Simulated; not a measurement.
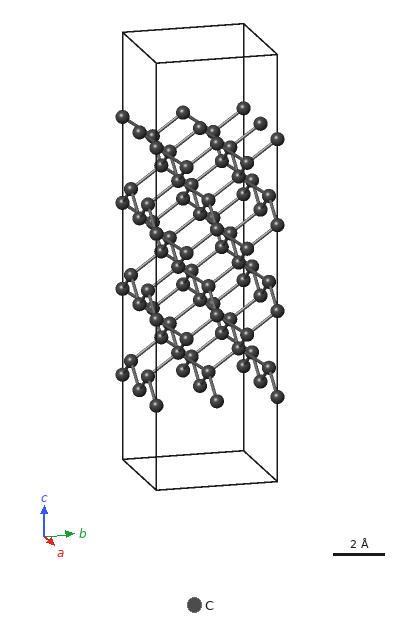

**Figure 1.** The structure as given in the input (ball-and-stick view of the 2 × 2 repeat of the cell, with the vacuum cut short, seen slightly off an axis).

## Single-point calculation of C

The run: single-point calculation of C (slab, 13 atoms in the cell). Method and program: DFT, PBEsol, plane waves, PAW, no spin polarisation.

The structure derives from an entry of the Crystallography Open Database.

**What the program printed**
```
Engine: dft, x86_64-unknown-linux-gnu
Pseudopotentials: kind: paw
Pseudopotential: C, paw, valence charge 4, recommended cutoff 420 eV (normal), C.paw
Functional definition: PBEsol
  exchange = pbesol_x
  correlation = pbesol_c
Crystal: 13 atoms, lattice volume = 162.046 Å³
Basis set: ecut = 420 eV, 3165 PW (Γ), exchange–correlation on 36×36×360 points (8 copies of the dense FFT grid, shifted against one another)
Bands: 39, of which v1, the nominal top of the filled ones, is band 26 counted from 1 (25 counted from 0)
Symmetry: 4 space group operations
k-points: 25 of 81
Non-local potential: C, projectors of the file, l = 0: 2, l = 1: 2, l = 2: 1
PAW form: soft (Blöchl's): semilocal exchange-correlation on the pseudo side does not see the compensation charge
PAW frozen core: C, regenerated for the run's functional, and the local potential with it (the file was generated under x = pbe(κ = 0.804, μ = 0.2195149727645171), c = pbe(β = 0.06672455060314922))
PAW one-centre angular grid: C, 110 points (default); XC on 64 Gauss nodes
Initial density: superposition of atomic densities (neutral atoms: chi_scale 0, normalization atom), corrected by the library's trained network
Initial wavefunctions: pseudopotential atomic-orbital guess
Functional: x = pbesol(κ = 0.804, μ = 0.12345679012345678), c = pbesol(β = 0.046)
SCF iter   1: F=—  HF=-3199.453737 eV  |F-HF|=—  |Δ(HF+E_count)|=         —  Δρ=7.50e-3  dr2=5.51e-1  ethr=1.77e-3  p=0.000 e·Å  D=1.93e-13 V/Å  ΔV_dip=-0.00 eV  dr2_dipole=4.53e-6  V_vac-E_F(+/−)=7.14/7.14 eV  ⟨swp⟩=8.0  Hψ=5688  notcnv=0  defer=72
efield: sawtooth ramp at fractional position 0.9800 (placed from the atoms, in the widest stretch of the axis that holds none; the zero of the levels goes with the place), width 0.0400; the density the first Hamiltonian is built on has a dipole p = 0.000 e·Å; the dipole correction subtracts the counter field D = 1.93e-13 V/Å, which shifts the + side's vacuum level by -0.00 eV against the − side's; the planar-averaged density in the ramp window peaks in size at 1.9e-5 e/Å³
preconditioner: auto → LDOS  [insulator: Δε(μ)=0.103 eV  Ē_g=15.642 eV  σ=0.050 eV  W_gap=0.82  n_scr=18 (ndim 8)  ℏωp=21.0 eV  f_vac=0.471  D(μ)=1.36/eV (n_scr^D=10)  ε∞_Penn≈2.8  β→1.0]
SCF iter   2: F=—  HF=-3199.393607 eV  |F-HF|=—  |Δ(HF+E_count)|=   6.01e-2  Δρ=3.13e-3  dr2=2.34e-2  ethr=1.06e-3  p=0.000 e·Å  D=7.47e-5 V/Å  ΔV_dip=-0.00 eV  dr2_dipole=5.24e-5  V_vac-E_F(+/−)=7.33/7.33 eV  ⟨swp⟩=2.7  Hψ=1533  notcnv=0  defer=168
SCF iter   3: F=—  HF=-3199.388830 eV  |F-HF|=—  |Δ(HF+E_count)|=   4.78e-3  Δρ=1.31e-3  dr2=1.15e-2  ethr=4.50e-5  p=0.000 e·Å  D=3.27e-5 V/Å  ΔV_dip=-0.00 eV  dr2_dipole=1.76e-6  V_vac-E_F(+/−)=7.43/7.43 eV  ⟨swp⟩=2.8  Hψ=2062  notcnv=0  defer=168
SCF iter   4: F=—  HF=-3199.387581 eV  |F-HF|=—  |Δ(HF+E_count)|=   1.25e-3  Δρ=3.69e-4  dr2=8.94e-4  ethr=2.21e-5  p=0.000 e·Å  D=2.08e-5 V/Å  ΔV_dip=-0.00 eV  dr2_dipole=5.80e-7  V_vac-E_F(+/−)=7.47/7.47 eV  ⟨swp⟩=2.6  Hψ=1211  notcnv=0  defer=168
SCF iter   5: F=—  HF=-3199.387442 eV  |F-HF|=—  |Δ(HF+E_count)|=   1.40e-4  Δρ=1.77e-4  dr2=1.33e-4  ethr=1.72e-6  p=0.000 e·Å  D=4.90e-6 V/Å  ΔV_dip=-0.00 eV  dr2_dipole=1.07e-9  V_vac-E_F(+/−)=7.52/7.52 eV  ⟨swp⟩=2.7  Hψ=1458  notcnv=0  defer=168
SCF iter   6: F=—  HF=-3199.387427 eV  |F-HF|=—  |Δ(HF+E_count)|=   1.44e-5  Δρ=7.48e-5  dr2=1.39e-5  ethr=2.56e-7  p=-0.000 e·Å  D=-1.20e-7 V/Å  ΔV_dip=0.00 eV  dr2_dipole=2.24e-7  V_vac-E_F(+/−)=7.54/7.54 eV  ⟨swp⟩=2.6  Hψ=1567  notcnv=0  defer=168
SCF iter   7: F=—  HF=-3199.387406 eV  |F-HF|=—  |Δ(HF+E_count)|=   2.17e-5  Δρ=2.23e-5  dr2=8.42e-7  ethr=2.68e-8  p=-0.000 e·Å  D=-1.24e-6 V/Å  ΔV_dip=0.00 eV  dr2_dipole=1.35e-9  V_vac-E_F(+/−)=7.55/7.55 eV  ⟨swp⟩=2.4  Hψ=1717  notcnv=0  defer=168
SCF iter   8: F=—  HF=-3199.387406 eV  |F-HF|=—  |Δ(HF+E_count)|=   4.86e-7  Δρ=9.51e-6  dr2=1.41e-7  ethr=1.92e-10  p=-0.000 e·Å  D=-8.41e-7 V/Å  ΔV_dip=0.00 eV  dr2_dipole=6.08e-10  V_vac-E_F(+/−)=7.55/7.55 eV  ⟨swp⟩=19.4  Hψ=7317  notcnv=0
SCF iter   9: F=-3199.387406 eV  HF=-3199.387406 eV  |F-HF|=1.40e-8  |Δ(HF+E_count)|=   7.75e-8  Δρ=3.42e-6  dr2=2.44e-8  ethr=1.92e-10  p=-0.000 e·Å  D=-6.40e-7 V/Å  ΔV_dip=0.00 eV  dr2_dipole=8.12e-13  V_vac-E_F(+/−)=7.55/7.55 eV  ⟨swp⟩=8.0  Hψ=3868  notcnv=0
SCF 1 converged in 9 iterations: F = -3199.387406 eV  dr2 = 2.44e-8
  greatest PAW one-centre occupation: 0.656 electrons in one spin orbital (limit 2), on the C atom at site 0 (counted from 0), in its partial waves of l = 0
```

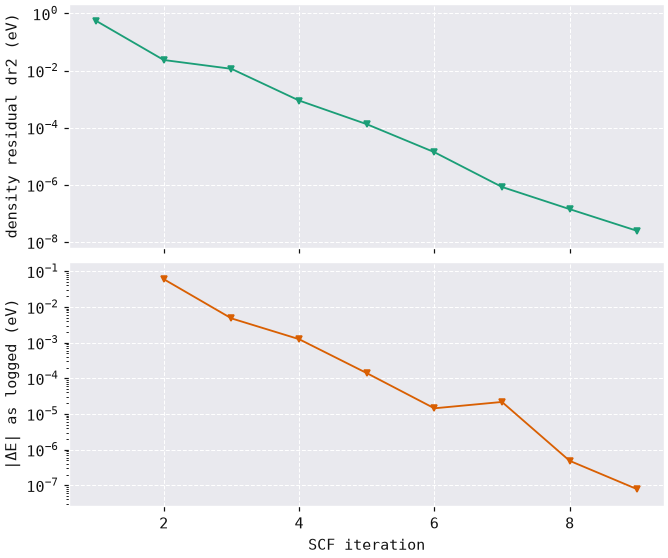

**Figure 2.** Convergence of the self-consistent field: density residual dr2 and size of the energy change against the SCF iteration. The residual falls at every step.

```
SCF converged after 9 iterations
Free energy (F): -3199.387406 eV
Harris-Foulkes:  -3199.387406 eV  (|F-HF|=1.40e-8)
Internal energy: -3199.381935 eV  (E = F + TS)
E sigma→0 (E₀):  -3199.384671 eV
Entropy (-TS):   -0.005471 eV (-0.421 meV/atom)
Fermi energy:    1.927778 eV
Dipole field:    D = 0.000001 V/Å  (p = 0.000001 e·Å, saw-weighted, corrected)
Work function:   Φ+ = 7.5496 eV   Φ− = 7.5496 eV
Levels:          The Fermi level and band energies are counted from a zero that moves with the ramp; work functions are not
--- Per-component energies (eV) ---
  E_band       = -344.892821
  E_kinetic    = 1174.785898
  E_local      = -50560.978364  (includes V_loc(G=0)·N_el)
  E_nonlocal   = 347.847116
  E_hartree    = 24776.022311
  E_xc         = -621.257962
  E_vxc        = -772.947894  (∫ρ·V_xc dr)
  E_paw        = -1237.370604  (= ΣΔE_a)
  E_vpaw       = -85.639864  (= ΣTr[D̂ρ^β])
  E_aug_tail   = 0.000106  (compensation charges beyond the density's cutoff)
  E_efield     = 0.000000  (sawtooth field / dipole correction)
  E_vefield    = 0.000000  (∫n·V_field dr)
  E_ewald      = 22921.295260
  E_core_change = 0.274307  (= ΣΔE_core)
  E_smearing   = -0.005471  (= −TS)
  E_closure    = -0.000000  (closes the sum)
  Σ components = -3199.387406   (vs F -3199.387406, Δ=0.00e0)
--- Forces (eV/Å), atoms counted from 1 ---
  atom   1  C      0.00000000     0.00000000     2.31082190
  atom   2  C      0.00000000     0.00000000    -2.42029661
  atom   3  C      0.00000000     0.00000000     0.24130174
  atom   4  C      0.00000000     0.00000000    -0.13752680
  atom   5  C      0.00000000     0.00000000     0.01671272
  atom   6  C      0.00000000     0.00000000    -0.01258173
  atom   7  C      0.00000000     0.00000000    -0.00000051
  atom   8  C      0.00000000     0.00000000     0.01258217
  atom   9  C      0.00000000     0.00000000    -0.01671243
  atom  10  C      0.00000000     0.00000000     0.13752681
  atom  11  C      0.00000000     0.00000000    -0.24130101
  atom  12  C      0.00000000     0.00000000     2.42029052
  atom  13  C      0.00000000     0.00000000    -2.31081817
  max |Σ_I F_I| component: 1.39e-6 eV/Å
--- Stress (GPa, compression-positive) ---
       -4.959771       0.000000       0.000000
        0.000000      -4.959760       0.000000
        0.000000       0.000000      -4.110956
  P = ⅓ Tr σ = -4.6768 GPa (-46.768 kbar)
--- Band table (eV; the first three rows and the last of 25) ---
  k-point 0: bands = ["-19.6278", "-18.8990", "-17.8145", "-16.3875", "-14.6461", "-12.6335", "-10.4067", "-8.0367", "-5.6231", "-4.3805", "-4.3805", "-3.6873", "-3.6873", "-3.2927", "-2.6761", "-2.6761", "-1.3898", "-1.3898", "-1.1865", "0.0588", "0.0588", "0.5465", "1.3291", "1.3292", "1.8837", "2.1180", "5.7463", "5.7463", "6.0280", "6.0400", "6.5783", "6.6343", "7.2091", "7.2698", "8.0627", "8.4914", "8.4914", "9.0829", "9.3374"]
  k-point 1: bands = ["-19.3983", "-18.6713", "-17.5904", "-16.1699", "-14.4401", "-12.4504", "-10.2695", "-8.0175", "-6.0112", "-5.3127", "-4.7229", "-4.1914", "-4.0351", "-3.5117", "-3.2100", "-2.5257", "-2.3869", "-1.5469", "-1.2818", "-0.6303", "0.0321", "0.0963", "0.7329", "1.2568", "1.7476", "1.9359", "5.2598", "5.8322", "6.6397", "6.8385", "7.2505", "7.6519", "8.0987", "8.3126", "8.5966", "8.7258", "8.9526", "9.3970", "9.6283"]
  k-point 2: bands = ["-18.7130", "-17.9923", "-16.9238", "-15.5273", "-13.8472", "-11.9884", "-10.0626", "-8.6343", "-7.7986", "-6.8409", "-6.3989", "-5.4460", "-4.4468", "-3.7835", "-3.6424", "-3.0084", "-2.4841", "-2.1075", "-2.0397", "-1.0072", "-0.6671", "-0.3271", "0.1396", "0.9842", "1.4320", "1.5068", "4.2069", "6.0460", "7.3632", "7.9008", "8.5392", "8.9462", "9.1243", "9.3801", "9.5829", "9.9485", "10.2404", "10.3536", "10.4261"]
  k-point 24: bands = ["-12.6005", "-12.0302", "-11.3266", "-10.9156", "-10.8678", "-10.6804", "-10.3602", "-9.9502", "-9.4410", "-9.1256", "-9.0768", "-8.0673", "-7.9974", "-6.8624", "-6.8575", "-5.8248", "-5.6835", "-5.3586", "-5.2895", "-4.8944", "-4.7200", "-4.6756", "-4.3820", "-4.1433", "0.5203", "0.5503", "1.9176", "1.9211", "6.9204", "7.4180", "7.4515", "7.9698", "8.9886", "9.3779", "9.3866", "10.1601", "11.2807", "11.6981", "11.9163"]
```

This output came from the following input.

**Input file**
```yaml
crystal:
  lattice:
    - [2.5129226041, 0.0, 0.0]
    - [0.0, 2.5129226041, 0.0]
    - [0.0, 0.0, 25.6614276838]
  atoms:
    - { symbol: C, position: [0.0, 0.0, 0.2922674487] }
    - { symbol: C, position: [0.5, 0.0, 0.3268895406] }
    - { symbol: C, position: [0.5, 0.5, 0.3615116325] }
    - { symbol: C, position: [0.0, 0.5, 0.3961337244] }
    - { symbol: C, position: [0.0, 0.0, 0.4307558162] }
    - { symbol: C, position: [0.5, 0.0, 0.4653779081] }
    - { symbol: C, position: [0.5, 0.5, 0.5] }
    - { symbol: C, position: [0.0, 0.5, 0.5346220919] }
    - { symbol: C, position: [0.0, 0.0, 0.5692441838] }
    - { symbol: C, position: [0.5, 0.0, 0.6038662756] }
    - { symbol: C, position: [0.5, 0.5, 0.6384883675] }
    - { symbol: C, position: [0.0, 0.5, 0.6731104594] }
    - { symbol: C, position: [0.0, 0.0, 0.7077325513] }
basis:
  ecutwfc: 420
kpoints:
  mp_grid: { grid: [9, 9, 1] }
hamiltonian:
  xc: pbesol
scf:
  occupations: { method: gaussian, width: 0.05 }
output:
  forces: true
  eigenvalues: true
  stress: true
efield:
  axis: 3
  dipole_correction: true
  ramp_width: 0.04
```

Run as:
```bash
dft run input.yaml --threads 1 --pin off --max-ram 2560MiB --backend cpu --events-out ev --progress --plain --runs-dir out
```

**Summary**

- outcome: converged
- electrons treated: 52
- free energy: −3199.3874 eV
- Fermi energy: 1.928 eV
- gap on the k-point mesh: none (metallic)
- largest force (length of the vector): 2.420 eV/Å
- hardware: 1 thread of Intel Xeon (Granite Rapids), 32 GiB of memory available, shared host
- wall time: 9.1 s
- peak memory: 0.44 GiB

Settings chosen away from the usual ones: kpoints.mp_grid.grid set to [9, 9, 1] (from [11, 11, 1]). These settings are looser than, or depart from, a standard set-up, so the numbers are not reference values for this system.
